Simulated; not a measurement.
# Density of states and valence spectrum of ZnS

ZnS (space group P6₃mc, No. 186); a = 3.812 Å and c = 18.690 Å. An LDA calculation by the program (a plane-wave cutoff of 420 eV and 6 × 6 × 2 k-points); the density of states was taken on 12 × 12 × 2 k-points. Each shell's density of states is weighted with its atomic cross section and its angular factor (linearly polarised light, analyser at 0°) and broadened (Gaussian of 0.6 eV, Lorentzian of 0.1 eV).

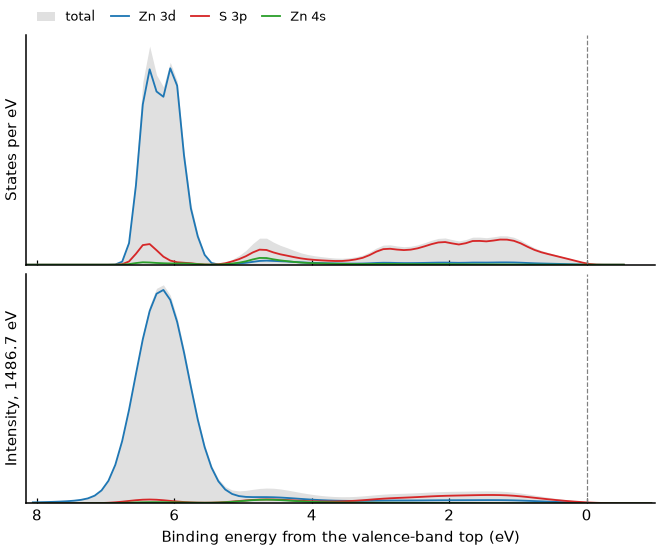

Of the filled states in the plot 62 % are Zn 3d, but they give 84 % of the intensity that these states yield at 1486.7 eV, since their cross section per electron is the larger one. In the plot the spectrum peaks at 1.5 eV (S 3p, 67 %) and 6.2 eV (Zn 3d, 98 %). Deeper filled states (mostly S 3s, near 12.5 eV) aren't shown.

Measured spectra hold satellites and a background too, and their peaks are shifted by self-energy effects. LDA puts filled localised shells such as Zn 3d too high; measured ones lie deeper as a rule. This is not the usual form of ZnS, which has the space group F4̄3m.

Cost of the run (SCF, bands and DOS, LDA, ZnS, 12 atoms, k-mesh 6×6×2, cutoff 420 eV, dense mesh 12×12×2): 83 s of wall time on 4 threads of Arm Neoverse V2, shared host.
